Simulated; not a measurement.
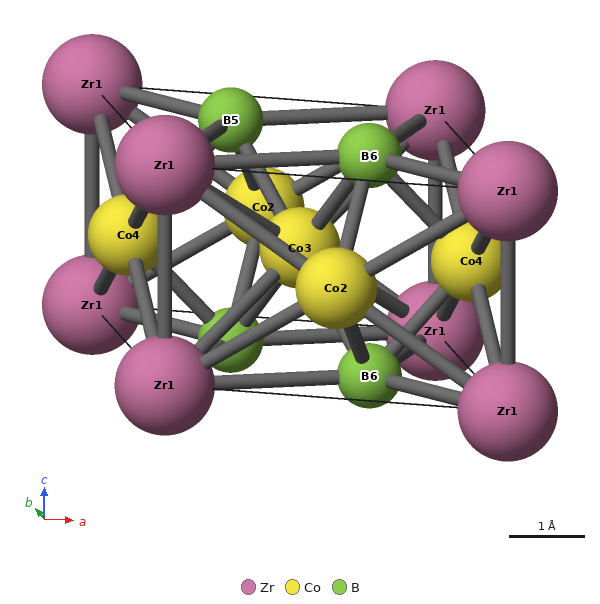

Figure 1. The input geometry (ball-and-stick view of the cell of the calculation, seen slightly off an axis; atoms are numbered from 1 in the order of the input). An atom can appear more than once, as a periodic image.

## Single-point calculation, with input and output: ZrCo$_{3}$B$_{2}$ (charge +0.25)

System: ZrCo$_{3}$B$_{2}$ (P6/mmm, 6 atoms in the cell, total charge +0.25).
Method: DFT PBE, scalar-relativistic, plane waves, PAW, spin-polarised.

The structure derives from an entry of the Crystallography Open Database. Figures and captions count atoms from 1; the log counts them from 0 in places.

Input
```yaml
crystal:
  lattice:
    - [4.863, 0.0, 0.0]
    - [-2.4315, 4.2114815386, 0.0]
    - [0.0, 0.0, 3.043]
  atoms:
    - { symbol: Zr, position: [0.0, 0.0, 0.0] }
    - { symbol: Co, position: [0.5, 0.0, 0.5] }
    - { symbol: Co, position: [0.5, 0.5, 0.5] }
    - { symbol: Co, position: [0.0, 0.5, 0.5] }
    - { symbol: B, position: [0.3333333333, 0.6666666667, 0.0] }
    - { symbol: B, position: [0.6666666667, 0.3333333333, 0.0] }
magnetization:
  spin_polarized: true
total_charge: 0.25
basis:
  ecutwfc: 420
  fft_grid_basis: typed
kpoints:
  mp_grid: { grid: [9, 9, 12] }
hamiltonian:
  xc: pbe
  pseudopotentials: { kind: paw }
scf:
  occupations: { method: gaussian, width: 0.05 }
output:
  forces: true
  stress: true
  eigenvalues: true
  bader: true
  write_density: true
  volumetric_format: npy
  populations: true
```

Run on 2 threads of Arm Neoverse N1, 98 GiB of memory available, shared host.

Launch command:
```bash
dft run input.yaml --threads 2 --pin off --max-ram 4096MiB --backend cpu --events-out ev --progress --plain --runs-dir out
```

What the program printed
```
band count auto-derived: 46 (N_el = 68.8; filled up to band 35; 42 by the electrons, moments and atoms)
Engine: dft, aarch64-unknown-linux-gnu
Pseudopotentials: kind: paw
Pseudopotential: Zr, paw, valence charge 12, recommended cutoff 420 eV (normal), Zr.paw
Pseudopotential: Co, paw, valence charge 17, recommended cutoff 420 eV (normal), Co.paw
Pseudopotential: B, paw, valence charge 3, recommended cutoff 420 eV (normal), B.paw
Functional definition: PBE
  parameter kappa = 0.804
  parameter beta = 0.06672455060314922
  exchange = pbe_x(kappa = kappa, mu = beta*pi^2/3)
  correlation = pbe_c(beta = beta)
Crystal: 6 atoms, lattice volume = 62.322 Å³
Basis set: ecut = 420 eV, 1193 PW (Γ), exchange–correlation on 72×72×48 points (8 copies of the dense FFT grid, shifted against one another)
Bands: 46, of which v1, the nominal top of the filled ones, is band 34 counted from 1 (33 counted from 0)
Symmetry: 24 space group operations
Space group: P6/mmm (ITA 191), of the structure as read, at distance tolerance 4.0e-5 Å
k-points: 84 of 972
Non-local potential: Zr, projectors of the file, l = 0: 3, l = 1: 2, l = 2: 2, l = 3: 2
Non-local potential: Co, projectors of the file, l = 0: 3, l = 1: 2, l = 2: 3, l = 3: 1
Non-local potential: B, projectors of the file, l = 0: 2, l = 1: 2, l = 2: 1
PAW form: soft (Blöchl's): semilocal exchange-correlation on the pseudo side does not see the compensation charge
PAW one-centre angular grid: Zr, 590 points (default); XC on 64 Gauss nodes
PAW one-centre angular grid: Co, 590 points (default); XC on 64 Gauss nodes
PAW one-centre angular grid: B, 110 points (default); XC on 64 Gauss nodes
Initial density: superposition of atomic densities (chi_scale 0.1, normalization cell, long waves kept (reshape's long-wave potential 0.00 eV rms))
Initial wavefunctions: pseudopotential atomic-orbital guess
Functional: x = pbe(κ = 0.804, μ = 0.2195149727645171), c = pbe(β = 0.06672455060314922)
SCF iter   1: F=—  HF=-19882.595095 eV  |F-HF|=—  |Δ(HF+E_count)|=         —  Δρ=2.73e-2 (↑2.73e-2 ↓2.73e-2)  dr2=2.28e0  dr2_m=0.00e0  M=0.000 μB ∫|m|=0.000 μB  β_m=0.30  ethr=3.10e-3  ⟨swp⟩=5.3  Hψ=12234  notcnv=0  defer=31
preconditioner: auto → Kerker (q_TF=auto, 2.773 Å⁻¹)  [metal: Δε(μ)=0.024 eV  Ē_g=10.534 eV  σ=0.050 eV  W_gap=0.27  n_scr=26 (ndim 8)  ℏωp=30.8 eV  f_vac=0.000  D(μ)=3.34/eV (n_scr^D=32)]
spin=Collinear: Kerker preconditioning applied to the charge; magnetization (m = ρ↑ − ρ↓) channel mixes plain (no charge-response kernel on spin).
SCF iter   2: F=—  HF=-19882.266397 eV  |F-HF|=—  |Δ(HF+E_count)|=   3.29e-1  Δρ=1.80e-2 (↑1.80e-2 ↓1.80e-2)  dr2=1.27e0  dr2_m=0.00e0  M=0.000 μB ∫|m|=0.000 μB  β_m=0.60  ethr=3.10e-3  ⟨swp⟩=1.5  Hψ=4668  notcnv=0  defer=206
SCF iter   3: F=—  HF=-19876.206151 eV  |F-HF|=—  |Δ(HF+E_count)|=    6.06e0  Δρ=2.50e-1 (↑1.52e-1 ↓2.50e-1)  dr2=7.68e0  dr2_m=2.26e1  M=7.347 μB ∫|m|=7.347 μB  ethr=1.85e-3  ⟨swp⟩=2.4  Hψ=5539  notcnv=0  defer=375
Mixer restart at iter 3: flushing history
SCF iter   4: F=—  HF=-19880.754690 eV  |F-HF|=—  |Δ(HF+E_count)|=         —  Δρ=1.09e-1 (↑1.09e-1 ↓4.68e-2)  dr2=3.29e0  dr2_m=3.16e0  M=3.294 μB ∫|m|=3.590 μB  β_m=0.60  ethr=1.85e-3  ⟨swp⟩=3.6  Hψ=14732  notcnv=0  defer=355
SCF iter   5: F=—  HF=-19882.363041 eV  |F-HF|=—  |Δ(HF+E_count)|=    1.61e0  Δρ=1.74e-1 (↑3.39e-2 ↓1.74e-1)  dr2=1.37e1  dr2_m=4.73e0  M=1.174 μB ∫|m|=1.923 μB  β_m=0.58  ethr=1.85e-3  ⟨swp⟩=3.0  Hψ=16259  notcnv=0  defer=689  recentre
SCF iter   6: F=—  HF=-19881.824891 eV  |F-HF|=—  |Δ(HF+E_count)|=   5.38e-1  Δρ=9.89e-2 (↑9.89e-2 ↓1.94e-2)  dr2=4.80e0  dr2_m=1.37e0  M=2.077 μB ∫|m|=2.515 μB  β_m=0.27  ethr=1.85e-3  ⟨swp⟩=3.0  Hψ=16768  notcnv=0  defer=718
SCF iter   7: F=—  HF=-19881.770508 eV  |F-HF|=—  |Δ(HF+E_count)|=   5.44e-2  Δρ=3.67e-2 (↑2.91e-2 ↓3.67e-2)  dr2=7.87e-2  dr2_m=6.13e-1  M=0.876 μB ∫|m|=1.329 μB  β_m=0.59  ethr=1.85e-3  ⟨swp⟩=2.1  Hψ=12303  notcnv=0  defer=772
SCF iter   8: F=—  HF=-19881.900365 eV  |F-HF|=—  |Δ(HF+E_count)|=   1.30e-1  Δρ=9.05e-3 (↑7.46e-3 ↓9.05e-3)  dr2=5.86e-3  dr2_m=3.53e-2  M=0.327 μB ∫|m|=0.532 μB  β_m=0.79  ethr=1.15e-4  ⟨swp⟩=2.1  Hψ=11579  notcnv=0  defer=773
SCF iter   9: F=—  HF=-19881.919662 eV  |F-HF|=—  |Δ(HF+E_count)|=   1.93e-2  Δρ=5.24e-3 (↑5.24e-3 ↓4.97e-3)  dr2=3.84e-2  dr2_m=3.32e-3  M=0.118 μB ∫|m|=0.190 μB  β_m=0.90  ethr=8.52e-6  ⟨swp⟩=2.0  Hψ=13702  notcnv=0  defer=828
SCF iter  10: F=—  HF=-19881.921046 eV  |F-HF|=—  |Δ(HF+E_count)|=   1.38e-3  Δρ=1.25e-3 (↑1.05e-3 ↓1.25e-3)  dr2=7.20e-4  dr2_m=6.14e-4  M=0.001 μB ∫|m|=0.029 μB  β_m=0.94  ethr=8.52e-6  ⟨swp⟩=2.0  Hψ=11968  notcnv=0  defer=813
Mixer restart at iter 10: flushing history
SCF iter  11: F=—  HF=-19881.921858 eV  |F-HF|=—  |Δ(HF+E_count)|=         —  Δρ=1.79e-3 (↑1.79e-3 ↓1.79e-3)  dr2=6.62e-3  dr2_m=0.00e0  M=0.000 μB ∫|m|=0.000 μB  β_m=0.94  ethr=1.05e-6  ⟨swp⟩=4.5  Hψ=9960  notcnv=0  defer=322
SCF iter  12: F=—  HF=-19881.928711 eV  |F-HF|=—  |Δ(HF+E_count)|=   6.85e-3  Δρ=6.74e-3 (↑6.74e-3 ↓6.74e-3)  dr2=8.52e-2  dr2_m=0.00e0  M=0.000 μB ∫|m|=0.000 μB  β_m=0.57  ethr=1.05e-6  ⟨swp⟩=2.0  Hψ=8035  notcnv=0  defer=377  recentre
SCF iter  13: F=—  HF=-19881.921328 eV  |F-HF|=—  |Δ(HF+E_count)|=   7.38e-3  Δρ=3.67e-4 (↑3.67e-4 ↓3.67e-4)  dr2=3.01e-4  dr2_m=0.00e0  M=0.000 μB ∫|m|=0.000 μB  β_m=0.56  ethr=1.05e-6  ⟨swp⟩=2.8  Hψ=7276  notcnv=0  defer=377
SCF iter  14: F=—  HF=-19881.921296 eV  |F-HF|=—  |Δ(HF+E_count)|=   3.20e-5  Δρ=5.99e-5 (↑5.99e-5 ↓5.99e-5)  dr2=4.52e-6  dr2_m=0.00e0  M=0.000 μB ∫|m|=0.000 μB  β_m=0.78  ethr=4.38e-7  ⟨swp⟩=1.7  Hψ=3825  notcnv=0  defer=377
SCF iter  15: F=—  HF=-19881.921301 eV  |F-HF|=—  |Δ(HF+E_count)|=   4.79e-6  Δρ=5.83e-5 (↑5.83e-5 ↓5.83e-5)  dr2=6.13e-6  dr2_m=0.00e0  M=0.000 μB ∫|m|=0.000 μB  β_m=0.78  ethr=6.58e-9  ⟨swp⟩=2.4  Hψ=5216  notcnv=0  defer=377
SCF iter  16: F=-19881.921300 eV  HF=-19881.921300 eV  |F-HF|=1.83e-9  |Δ(HF+E_count)|=   4.97e-7  Δρ=2.16e-6 (↑2.16e-6 ↓2.16e-6)  dr2=9.73e-9  dr2_m=0.00e0  M=0.000 μB ∫|m|=0.000 μB  ethr=1.45e-10  ⟨swp⟩=7.6  Hψ=17251  notcnv=0
SCF 1 converged in 16 iterations: F = -19881.921300 eV  dr2 = 9.73e-9
  greatest PAW one-centre occupation: 1.000 electrons in one spin orbital (limit 2), on the Co atom at site 3 (counted from 0), in its partial waves of l = 0
```

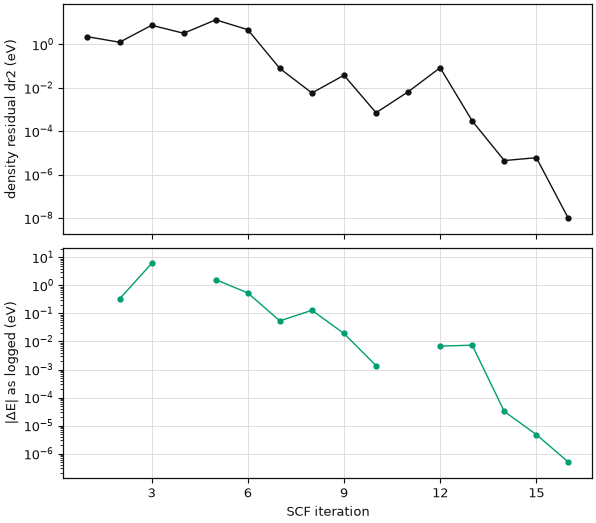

Figure 2. Convergence of the self-consistent field: density residual dr2 and size of the energy change against the SCF iteration. The residual falls unevenly and jumps up by a factor of two or more 5 times on the way down.

```
SCF converged after 16 iterations
Magnetization: 0.0000 μB (34.3750 up, 34.3750 down)
Absolute magnetization: 0.0000 μB (∫|ρ↑−ρ↓|)
Spin contamination: 0.0000 ħ² per cell (⟨S²⟩ above its minimum at these occupations)
Per-site moments (μB) at R_I (Å): [(0.0, 1.158157423115512), (0.0, 0.8539540090256345), (0.0, 0.8539540090256345), (0.0, 0.8539540090256342), (0.0, 0.8539540090256345), (0.0, 0.8539540090256342)]
Free energy (F): -19881.921300 eV
Harris-Foulkes:  -19881.921300 eV  (|F-HF|=1.83e-9)
Internal energy: -19881.916431 eV  (E = F + TS)
E sigma→0 (E₀):  -19881.918866 eV
Entropy (-TS):   -0.004869 eV (-0.812 meV/atom)
Fermi energy:    17.379007 eV
--- Per-component energies (eV) ---
  E_band       = -794.665619
  E_kinetic    = 1795.805518
  E_local      = -10563.562744  (includes V_loc(G=0)·N_el)
  E_nonlocal   = 1451.782433
  E_hartree    = 4474.989942
  E_xc         = -706.044782
  E_vxc        = -887.197345  (∫ρ·V_xc dr)
  E_paw        = -7649.801727  (= ΣΔE_a)
  E_vpaw       = -1541.469129  (= ΣTr[D̂ρ^β])
  E_aug_tail   = 0.000271  (compensation charges beyond the density's cutoff)
  E_ewald      = -8685.085342
  E_smearing   = -0.004869  (= −TS)
  E_closure    = -0.000000  (closes the sum)
  E_deformation_potential = 6.877558  (in the stress; not in F)
  Σ components = -19881.921300   (vs F -19881.921300, Δ=0.00e0)
--- Forces (eV/Å), atoms counted from 1 ---
  atom   1  Zr    -0.00000000     0.00000000     0.00000000
  atom   2  Co    -0.00000000     0.00000000     0.00000000
  atom   3  Co     0.00000000     0.00000000     0.00000000
  atom   4  Co    -0.00000000    -0.00000000     0.00000000
  atom   5  B      0.00000000     0.00000000     0.00000000
  atom   6  B      0.00000000    -0.00000000     0.00000000
  max |Σ_I F_I| component: 2.73e-29 eV/Å
--- Stress (GPa, compression-positive) ---
        3.052963      -0.000000       0.000000
       -0.000000       3.052963       0.000000
        0.000000       0.000000       4.495376
  P = ⅓ Tr σ = 3.5338 GPa (35.338 kbar)
--- Band table (eV; the first three rows and the last of 168) ---
  k-point 0 ↑: bands = ["-77.5697", "-77.5317", "-77.5317", "-41.1856", "-40.9433", "-40.9433", "-40.8336", "-40.7969", "-40.7969", "-40.6744", "-40.6744", "-40.5890", "-31.4752", "-9.5027", "-9.5027", "-9.1413", "6.2616", "11.4643", "11.4643", "11.6415", "12.8295", "13.0177", "13.5221", "14.7087", "14.7087", "15.2758", "15.2758", "16.5153", "16.5153", "16.6279", "16.6279", "16.7298", "16.7298", "16.9303", "17.8531", "17.9434", "18.3213", "18.8781", "18.8781", "21.5016", "21.5016", "23.2585", "23.2585", "24.8216", "24.9484", "24.9484"]
  k-point 1 ↑: bands = ["-77.5697", "-77.5316", "-77.5316", "-41.1855", "-40.9432", "-40.9432", "-40.8351", "-40.7983", "-40.7983", "-40.6743", "-40.6743", "-40.5889", "-31.4695", "-9.4967", "-9.4967", "-9.1986", "6.3702", "11.4562", "11.5743", "11.5743", "13.0588", "13.1243", "13.4393", "14.7289", "14.7289", "15.0849", "15.0849", "16.4947", "16.4947", "16.5305", "16.5305", "16.9058", "16.9370", "16.9370", "17.7739", "17.9439", "18.3842", "18.8155", "18.8155", "21.3154", "21.3154", "23.2227", "23.2227", "24.8070", "25.1834", "25.4254"]
  k-point 2 ↑: bands = ["-77.5695", "-77.5314", "-77.5314", "-41.1852", "-40.9428", "-40.9428", "-40.8392", "-40.8020", "-40.8020", "-40.6740", "-40.6740", "-40.5886", "-31.4538", "-9.4801", "-9.4801", "-9.3526", "6.6907", "11.1125", "11.8972", "11.8972", "13.0691", "13.4960", "13.5291", "14.6881", "14.6881", "14.7816", "14.7816", "16.3679", "16.3679", "16.5729", "16.5729", "16.8398", "17.0519", "17.0519", "17.4020", "17.9454", "18.6189", "18.6189", "18.8396", "21.1718", "21.1718", "23.1209", "23.1209", "24.1440", "24.7576", "26.4656"]
  k-point 83 ↓: bands = ["-77.5496", "-77.5496", "-77.5306", "-41.0551", "-41.0551", "-40.9185", "-40.8363", "-40.8363", "-40.8172", "-40.6962", "-40.6384", "-40.6384", "-31.3892", "-9.9384", "-9.4148", "-9.4148", "10.0391", "10.0391", "11.7263", "11.7263", "12.5112", "14.0900", "14.0900", "14.1412", "14.1412", "14.9688", "15.0715", "16.1052", "16.3072", "16.3072", "16.3510", "16.3510", "16.6562", "16.6562", "16.9816", "17.4402", "18.4489", "20.1786", "20.1786", "20.2836", "20.2836", "22.6671", "23.3786", "23.5536", "23.5536", "27.4108"]
--- Löwdin populations: 6 sites ---
  site symbol       q [e]    m [muB]
     0     Zr     11.4865     0.0000
     1     Co     16.4104     0.0000
     2     Co     16.4104     0.0000
     3     Co     16.4104     0.0000
     4      B      3.7997     0.0000
     5      B      3.7997     0.0000
  spilling = 0.006296 (of n_electrons = 68.750000)
--- Bader charges: 6 sites ---
  site symbol  charge [e]  shift [e]    m [muB]
     0     Zr      1.6866     0.0000     0.0000
     1     Co     -0.2171     0.0114     0.0000
     2     Co     -0.2171     0.0114     0.0000
     3     Co     -0.2171     0.0114     0.0000
     4      B     -0.3927     0.0171     0.0000
     5      B     -0.3927     0.0171     0.0000
  estimated error of the sums over rays = 1.1e-3 e
```

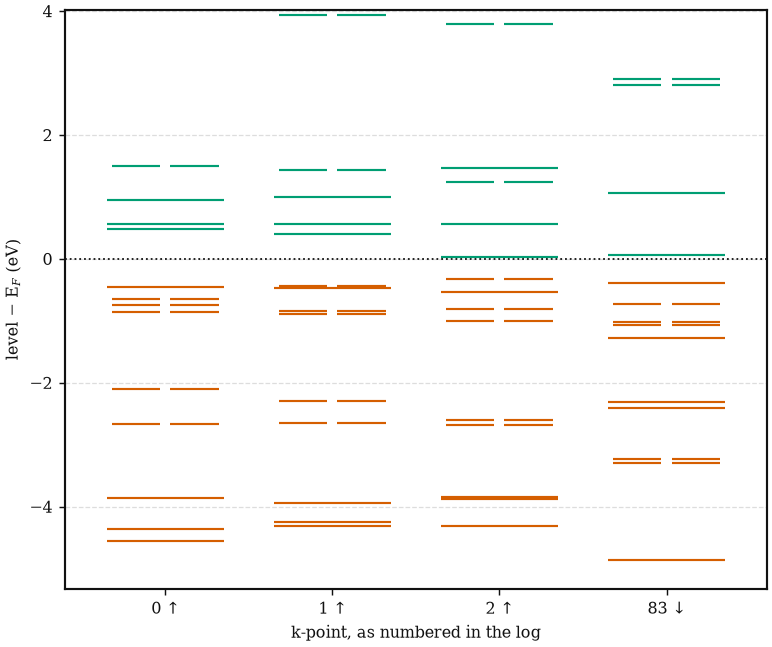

Figure 3. Kohn–Sham levels near the Fermi level (dotted) at the few k-points that the log prints; levels within 0.02 eV of each other stand side by side. The system is metallic on the full mesh.

Results in brief

| quantity | value |
| --- | --- |
| outcome | converged |
| space group (tolerance 0.01 Å) | P6/mmm (191) |
| electrons treated | 68.750 |
| free energy | −19881.9213 eV |
| Fermi energy | 17.379 eV |
| gap on the k-point mesh | none (metallic) |
| net moment of the cell | 0.00 μB |
| integrated absolute moment | 0.00 μB |
| pressure | 3.53 GPa |
| largest force (length of the vector) | under 0.001 eV/Å |
| wall time | 81 s (CPU time 2.6 min) |
| peak memory | 0.65 GiB |

Warnings of the run: spin is on but no starting moments are given. The cell is charged and computed with a neutralising background, so its energy and pressure depend on the cell and aren't those of a real crystal.
